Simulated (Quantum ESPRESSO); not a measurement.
# Infrared lines of BaTe

BaTe, cubic, space group Fm3̄m (No. 225), with a = 7.061 Å. Zone-centre modes computed with PBE in Quantum ESPRESSO (a plane-wave cutoff of 816 eV and 6 × 6 × 6 k-points), at the computed lattice constants. Each line is drawn with a width of 4 cm⁻¹, chosen for the plot; the lines are those of transverse modes, and the longitudinal ones of polar modes lie higher.

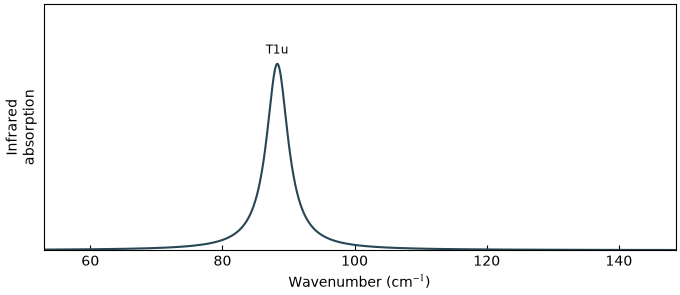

With two atoms in the primitive cell there are 3 optical modes. The two transverse ones lie at 88.3 cm⁻¹; the longitudinal one is lifted by its electric field.

Wall times in the study that this comes from, which may hold more runs than are used here (PBE, BaTe, 2 atoms, k-mesh 6×6×6, cutoff 60 Ry), on shared hosts:

| program | run | hardware | wall time |
| --- | --- | --- | --- |
| Quantum ESPRESSO's pw.x | SCF | 2 MPI ranks of Arm Neoverse N1 | 34 s |
| Quantum ESPRESSO's ph.x | phonons by linear response | 2 MPI ranks of Arm Neoverse N1 | 12 min |
| Quantum ESPRESSO's dynmat.x | zone-centre modes, IR and Raman | 1 thread of Arm Neoverse N1 | 0.55 s |

Each time is that of one step. Some steps read the files of earlier runs, which need not all be listed here.

[This study's Quantum ESPRESSO runs used version 7.5.]
